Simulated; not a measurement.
**Lu2Ti2O7 (Fd-3m): from the cell to its phonons**

Wanted: phonon frequencies of Lu2Ti2O7 (Fd-3m) and what follows from them.

Main program and level: unnamed code; DFT PBEsol, scalar-relativistic, plane waves, PAW; PAW set soft_1.

**Measured values to reproduce.**

For Lu2Ti2O7, cubic pyrochlore (floating-zone crystal, (111) slice, 12 K), “Temperature dependent Raman and x-ray studies of spin-ice pyrochlore Dy2Ti2O7 and non-magnetic pyrochlore Lu2Ti2O7” (2008, arxiv:0812.0026) gives, by Raman scattering, 514.5 nm: Raman mode (Eg (N7)) 336 cm⁻¹ [mode shows anomalous temperature dependence]; Raman mode (A1g (N9)) 520 cm⁻¹ [text prints F2g, A1g only by elimination; other studies assign A1g + F2g].

## 1. The structure

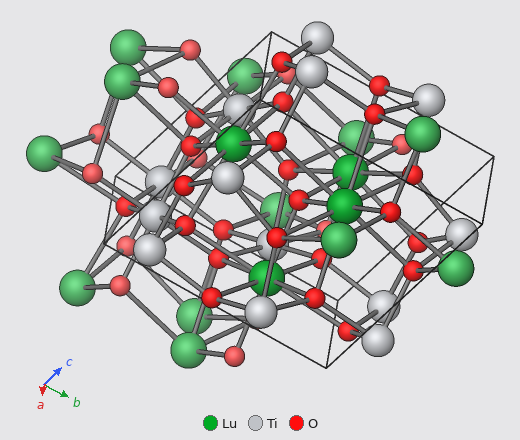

Start, viewed from a free direction; lutetium green, titanium light grey, oxygen red. Some periodic images of atoms are drawn too.

## 2. Bringing the structure to rest

Harmonic phonons are second derivatives at a point where the forces vanish, and they are wanted at zero stress, so atoms and cell are relaxed first.

input.yaml

```yaml
crystal:
  lattice:
    - [0.0, 5.021561, 5.021561]
    - [5.021561, 0.0, 5.021561]
    - [5.021561, 5.021561, 0.0]
  atoms:
    - { symbol: Lu, position: [0.625, 0.625, 0.125] }
    - { symbol: Lu, position: [0.625, 0.125, 0.625] }
    - { symbol: Lu, position: [0.125, 0.625, 0.625] }
    - { symbol: Lu, position: [0.625, 0.625, 0.625] }
    - { symbol: Ti, position: [0.125, 0.125, 0.625] }
    - { symbol: Ti, position: [0.125, 0.625, 0.125] }
    - { symbol: Ti, position: [0.625, 0.125, 0.125] }
    - { symbol: Ti, position: [0.125, 0.125, 0.125] }
    - { symbol: O, position: [0.75, 0.75, 0.75] }
    - { symbol: O, position: [0.5, 0.5, 0.5] }
    - { symbol: O, position: [0.041455, 0.458545, 0.041455] }
    - { symbol: O, position: [0.791455, 0.208545, 0.791455] }
    - { symbol: O, position: [0.041455, 0.041455, 0.458545] }
    - { symbol: O, position: [0.458545, 0.041455, 0.041455] }
    - { symbol: O, position: [0.041455, 0.458545, 0.458545] }
    - { symbol: O, position: [0.458545, 0.458545, 0.041455] }
    - { symbol: O, position: [0.458545, 0.041455, 0.458545] }
    - { symbol: O, position: [0.208545, 0.791455, 0.791455] }
    - { symbol: O, position: [0.791455, 0.208545, 0.208545] }
    - { symbol: O, position: [0.208545, 0.791455, 0.208545] }
    - { symbol: O, position: [0.791455, 0.791455, 0.208545] }
    - { symbol: O, position: [0.208545, 0.208545, 0.791455] }
kpoints:
  mp_grid: { grid: [4, 4, 4] }
hamiltonian:
  xc: pbesol
  pseudopotentials: { kind: paw, paw: { folder: soft_1 }, xc_functional: pbe }
scf:
  occupations: { method: gaussian, width: 0.02 }
output:
  forces: true
  stress: true
  eigenvalues: true
relax:
  adjacent_minimum: "off"
  f_tol: 0.005
  max_steps: 80
  cell: { stress_tol: 0.05 }
```

On the command line:

```console
> dft run input.yaml --threads 16 --pin off --max-ram 61440MiB --backend cuda --events-out ev --progress --plain --runs-dir out --max-vram 78GiB
```

Numbers of over 12 decimals in the logs are rounded to 6 here.

What it wrote:

```text
Engine: dft, aarch64-unknown-linux-gnu
Pseudopotentials: kind: paw
Pseudopotential: Lu, paw, valence charge 25, recommended cutoff 420 eV (normal), soft_1/Lu.paw
Pseudopotential: Ti, paw, valence charge 12, recommended cutoff 420 eV (normal), soft_1/Ti.paw
Pseudopotential: O, paw, valence charge 6, recommended cutoff 420 eV (normal), soft_1/O.paw
Functional definition: PBEsol
  exchange = pbesol_x
  correlation = pbesol_c
[...]
Crystal: 22 atoms, lattice volume = 253.248 Å³
Basis set: ecut = 420 eV, 4957 PW (Γ), exchange–correlation on 96×96×96 points (8 copies of the dense FFT grid, shifted against one another)
Bands: 140, of which v1, the nominal top of the filled ones, is band 116 counted from 1 (115 counted from 0)
Symmetry: 48 space group operations
Space group: Fd-3m (ITA 227), of the structure as read, at distance tolerance 6.3e-5 Å
k-points: 8 of 64
Non-local potential: Lu, projectors of the file, l = 0: 3, l = 1: 2, l = 2: 2, l = 3: 3
Non-local potential: Ti, projectors of the file, l = 0: 3, l = 1: 2, l = 2: 3, l = 3: 1
Non-local potential: O, projectors of the file, l = 0: 2, l = 1: 2, l = 2: 1
PAW form: soft (Blöchl's): semilocal exchange-correlation on the pseudo side does not see the compensation charge
PAW frozen core: Lu, regenerated for the run's functional, and the local potential with it (the file was generated under x = pbe(κ = 0.804, μ = 0.219515), c = pbe(β = 0.066725))
PAW frozen core: Ti, regenerated for the run's functional, and the local potential with it (the file was generated under x = pbe(κ = 0.804, μ = 0.219515), c = pbe(β = 0.066725))
PAW frozen core: O, regenerated for the run's functional, and the local potential with it (the file was generated under x = pbe(κ = 0.804, μ = 0.219515), c = pbe(β = 0.066725))
PAW one-centre angular grid: Lu, 590 points (default); XC on 64 Gauss nodes
PAW one-centre angular grid: Ti, 590 points (default); XC on 64 Gauss nodes
PAW one-centre angular grid: O, 110 points (default); XC on 64 Gauss nodes
Initial density: superposition of atomic densities (chi_scale 0.1, normalization cell, long waves kept (reshape's long-wave potential 0.18 eV rms))
Initial wavefunctions: pseudopotential atomic-orbital guess
[...]
Functional: x = pbesol(κ = 0.804, μ = 0.123457), c = pbesol(β = 0.046)
SCF iter   1: F=—  HF=-76245.787033 eV  |F-HF|=—  |Δ(HF+E_count)|=         —  Δρ=1.03e-1  dr2=4.20e1  ethr=3.10e-3  ⟨swp⟩=5.5  Hψ=4753  notcnv=0  defer=12
preconditioner: auto → Resta (q_TF=auto, 2.689 Å⁻¹)  ε∞=5.2  [insulator: Δε(μ)=2.744 eV  Ē_g=16.757 eV  σ=0.020 eV  W_gap=1.00  n_scr=64 (ndim 8)  ℏωp=34.3 eV  f_vac=0.000  D(μ)=0.00/eV (n_scr^D=0)  ε∞_Penn≈5.2]
SCF iter   2: F=—  HF=-76236.765508 eV  |F-HF|=—  |Δ(HF+E_count)|=    9.02e0  Δρ=3.73e-2  dr2=5.44e0  ethr=3.10e-3  ⟨swp⟩=4.0  Hψ=3417  notcnv=0  defer=120
[...]
SCF iter  12: F=-76234.021003 eV  HF=-76234.021003 eV  |F-HF|=3.03e-8  |Δ(HF+E_count)|=   1.16e-7  Δρ=5.50e-6  dr2=4.61e-8  ethr=4.31e-11  ⟨swp⟩=20.1  Hψ=9917  notcnv=0
SCF 1 converged in 12 iterations: F = -76234.021003 eV  dr2 = 4.61e-8
  greatest PAW one-centre occupation: 0.998 electrons in one spin orbital (limit 2), on the Ti atom at site 7 (counted from 0), in its partial waves of l = 0
relax step   1: F+E_penalty+E_count = -76234.02100285 eV  Δ(F+E_penalty+E_count) = +0.000e0 eV  max|allowed force component| = 2.237e-1 eV/Å  Δτ_max = 0.0000 Å  P = -5.117 GPa  Ω = 253.248 Å³  (12 SCF iters, dr2 threshold 1.00e-7 eV, accepted)
[...]
Crystal: 22 atoms, lattice volume = 247.535 Å³
Basis set: ecut = 420 eV, 4909 PW (Γ), exchange–correlation on 96×96×96 points (8 copies of the dense FFT grid, shifted against one another)
[...]
iter 1 solved again at ethr=1.60e-5 eV; its pass at ethr=3.10e-3 eV (dr2=3.71e-2 eV) is discarded
SCF iter   1: F=—  HF=-76234.145054 eV  |F-HF|=—  |Δ(HF+E_count)|=         —  Δρ=3.67e-3  dr2=3.99e-2  ethr=1.60e-5  ⟨swp⟩=7.1  Hψ=6542  notcnv=0
preconditioner: auto → Resta (q_TF=auto, 2.699 Å⁻¹)  ε∞=6.5  [insulator: Δε(μ)=2.538 eV  Ē_g=14.837 eV  σ=0.020 eV  W_gap=1.00  n_scr=64 (ndim 8)  ℏωp=34.7 eV  f_vac=0.033  D(μ)=0.00/eV (n_scr^D=0)  ε∞_Penn≈6.5]
[...]
SCF 2 converged in 8 iterations: F = -76234.136632 eV  dr2 = 3.40e-7
[...]
SCF 3 converged in 6 iterations: F = -76234.144395 eV  dr2 = 4.52e-7
[...]
SCF 4 converged in 8 iterations: F = -76234.144301 eV  dr2 = 2.08e-10
[...]
SCF 5 converged in 8 iterations: F = -76234.130658 eV  dr2 = 2.07e-11
[...]
SCF 6 converged in 7 iterations: F = -76234.131061 eV  dr2 = 1.36e-9
[...]
SCF 7 converged in 6 iterations: F = -76234.129725 eV  dr2 = 7.23e-11
[...]
SCF converged after 6 iterations
[...]
k-point 7: bands = ["-44.5718", "-44.5718", "-44.5664", "-44.5664", "-42.2352", "-42.2352", "-42.2253", "-42.2253", "-21.0395", "-21.0395", "-21.0189", "-21.0189", "-20.9810", "-20.9810", "-20.9798", "-20.9798", "-20.9360", "-20.9360", "-20.9336", "-20.9336", "-13.4579", "-13.4579", "-13.1100", "-13.1100", "-13.0376", "-13.0376", "-13.0294", "-13.0294", "-12.9346", "-12.9346", "-12.9233", "-12.9233", "-5.3927", "-5 [...]
--- Relaxed structure (5 steps of the walk, 5 accepted, 2 SCFs on fresh bases) ---
  F+E_penalty+E_count = -76234.12972451 eV   max|allowed force component| = 1.452e-4 eV/Å   (the final SCF, on the basis selected at the relaxed cell)
  cell:  # Å, volume = 247.3087 Å³
    - [0, 4.981993, 4.981993]
    - [4.981993, 0, 4.981993]
    - [4.981993, 4.981993, 0]
  atoms:
    - { symbol: Lu, position: [0.625000, 0.625000, 0.125] }
    - { symbol: Lu, position: [0.625000, 0.125, 0.625000] }
    - { symbol: Lu, position: [0.125, 0.625000, 0.625000] }
    - { symbol: Lu, position: [0.625000, 0.625000, 0.625000] }
    - { symbol: Ti, position: [0.125, 0.125, 0.625000] }
    - { symbol: Ti, position: [0.125, 0.625000, 0.125] }
    - { symbol: Ti, position: [0.625000, 0.125, 0.125] }
    - { symbol: Ti, position: [0.125, 0.125, 0.125] }
    - { symbol: O, position: [0.750000, 0.750000, 0.750000] }
    - { symbol: O, position: [0.5, 0.5, 0.5] }
    - { symbol: O, position: [0.042370, 0.457630, 0.042370] }
    - { symbol: O, position: [0.792370, 0.207630, 0.792370] }
    - { symbol: O, position: [0.042370, 0.042370, 0.457630] }
    - { symbol: O, position: [0.457630, 0.042370, 0.042370] }
    - { symbol: O, position: [0.042370, 0.457630, 0.457630] }
    - { symbol: O, position: [0.457630, 0.457630, 0.042370] }
    - { symbol: O, position: [0.457630, 0.042370, 0.457630] }
    - { symbol: O, position: [0.207630, 0.792370, 0.792370] }
    - { symbol: O, position: [0.792370, 0.207630, 0.207630] }
    - { symbol: O, position: [0.207630, 0.792370, 0.207630] }
    - { symbol: O, position: [0.792370, 0.792370, 0.207630] }
    - { symbol: O, position: [0.207630, 0.207630, 0.792370] }
```

The job ended after 4 s (1 × NVIDIA GB200 with 16 threads of Arm Neoverse V2, shared host; peak memory 1.2 GiB; 17 s of CPU time).

Step by step:

| step | energy less that of the first step (eV) | largest force component (eV/Å) | pressure (GPa) | volume (Å³) |
| --- | --- | --- | --- | --- |
| 1 | 0.0000 | 0.2237 | -5.12 | 253.25 |
| 2 | -0.1156 | 0.1337 | -0.38 | 247.53 |
| 3 | -0.1234 | 0.0126 | 0.02 | 247.38 |
| 4 | -0.1233 | 0.0002 | 0.00 | 247.44 |
| 5 | -0.1097 | 0.0001 | -0.11 | 247.44 |
| 6 | -0.1101 | 0.0002 | 0.00 | 247.31 |
| 7 | -0.1087 | 0.0001 | 0.00 | 247.31 |

The log counts 2 steps on a newly chosen plane-wave basis, not all of them marked here; energy and pressure can jump at such steps.

The run keeps the 48 symmetry operations that it works with, so distortions that break them were not tested.

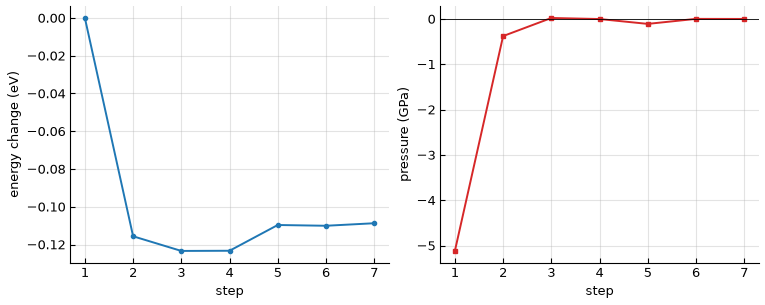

Energy and pressure along the relaxation.

| conventional cell, symmetrised | before | after | change |
| --- | --- | --- | --- |
| a (Å) | 10.043 | 9.964 | -0.8 % |
| b (Å) | 10.043 | 9.964 | -0.8 % |
| c (Å) | 10.043 | 9.964 | -0.8 % |
| volume (Å³/atom) | 11.51 | 11.24 | -2.3 % |

Numbers from this step:

* pressure: 9.29e-5 GPa
* gap on the k-mesh: 2.579 eV
* volume per atom: 11.24 Å³
* direct gap on mesh: 2.620 eV

In this step the volume went from 11.51 to 11.24 Å³/atom.

## 3. Tight relaxation

Phonons need a cell at rest on their own settings, so the relaxation is repeated with tight tolerances on forces and stress, using the mesh and the filling of the phonon run that follows.

input.yaml

```yaml
crystal:
  lattice:
    - [0.0, 4.9819930367, 4.9819930367]
    - [4.9819930367, 0.0, 4.9819930367]
    - [4.9819930367, 4.9819930367, 0.0]
  atoms:
    - { symbol: Lu, position: [0.625, 0.625, 0.125] }
    - { symbol: Lu, position: [0.625, 0.125, 0.625] }
    - { symbol: Lu, position: [0.125, 0.625, 0.625] }
    - { symbol: Lu, position: [0.625, 0.625, 0.625] }
    - { symbol: Ti, position: [0.125, 0.125, 0.625] }
    - { symbol: Ti, position: [0.125, 0.625, 0.125] }
    - { symbol: Ti, position: [0.625, 0.125, 0.125] }
    - { symbol: Ti, position: [0.125, 0.125, 0.125] }
    - { symbol: O, position: [0.75, 0.75, 0.75] }
    - { symbol: O, position: [0.5, 0.5, 0.5] }
    - { symbol: O, position: [0.0423704618, 0.4576295382, 0.0423704618] }
    - { symbol: O, position: [0.7923704618, 0.2076295382, 0.7923704618] }
    - { symbol: O, position: [0.0423704618, 0.0423704618, 0.4576295382] }
    - { symbol: O, position: [0.4576295382, 0.0423704618, 0.0423704618] }
    - { symbol: O, position: [0.0423704618, 0.4576295382, 0.4576295382] }
    - { symbol: O, position: [0.4576295382, 0.4576295382, 0.0423704618] }
    - { symbol: O, position: [0.4576295382, 0.0423704618, 0.4576295382] }
    - { symbol: O, position: [0.2076295382, 0.7923704618, 0.7923704618] }
    - { symbol: O, position: [0.7923704618, 0.2076295382, 0.2076295382] }
    - { symbol: O, position: [0.2076295382, 0.7923704618, 0.2076295382] }
    - { symbol: O, position: [0.7923704618, 0.7923704618, 0.2076295382] }
    - { symbol: O, position: [0.2076295382, 0.2076295382, 0.7923704618] }
kpoints:
  mp_grid: { grid: [4, 4, 4] }
hamiltonian:
  xc: pbesol
  pseudopotentials: { kind: paw, paw: { folder: soft_1 }, xc_functional: pbe }
scf:
  occupations: { method: fixed }
output:
  forces: true
  stress: true
  eigenvalues: true
relax:
  adjacent_minimum: "off"
  f_tol: 0.001
  max_steps: 60
  cell: { stress_tol: 0.01 }
```

What it wrote:

```text
[...]
Crystal: 22 atoms, lattice volume = 247.309 Å³
Basis set: ecut = 420 eV, 4909 PW (Γ), exchange–correlation on 96×96×96 points (8 copies of the dense FFT grid, shifted against one another)
Bands: 140, of which v1, the nominal top of the filled ones, is band 116 counted from 1 (115 counted from 0)
Symmetry: 48 space group operations
[...]
k-points: 8 of 64
[...]
- { symbol: O, position: [0.457630, 0.042370, 0.042370] }
    - { symbol: O, position: [0.042370, 0.4576295382, 0.457630] }
    - { symbol: O, position: [0.4576295382, 0.4576295382, 0.042370] }
    - { symbol: O, position: [0.4576295382, 0.042370, 0.457630] }
    - { symbol: O, position: [0.207630, 0.7923704618, 0.7923704618] }
    - { symbol: O, position: [0.7923704618, 0.207630, 0.207630] }
    - { symbol: O, position: [0.207630, 0.7923704618, 0.207630] }
    - { symbol: O, position: [0.7923704618, 0.7923704618, 0.207630] }
    - { symbol: O, position: [0.207630, 0.207630, 0.7923704618] }
[key lines of the parts left out:]
SCF converged after 8 iterations
```

Elapsed: 1.7 s, on 1 × NVIDIA GB200 with 16 threads; peak memory 1.1 GiB; 5.9 s of CPU time.

Little changed from the start: no atom moved by 0.005 Å and no cell edge by 0.1 %.

This step gave:

```
pressure : 7.81e-5 GPa
```

The largest force component left is 0.14 meV/Å and the pressure is 0.000 GPa, within the tolerances set. The cell now holds 11.24 Å³/atom.

(Part 1 of 3 ends here.)

[Logs are printed without paths, hosts, clocks, repeated set-up lines and the standing remarks that a program may print on its own settings, such as how far it seeks lower states.]

[Hosts, paths, dates, database ids (printed as entryN), source tags and the programs' standing remarks are cut or masked in the printed files.]
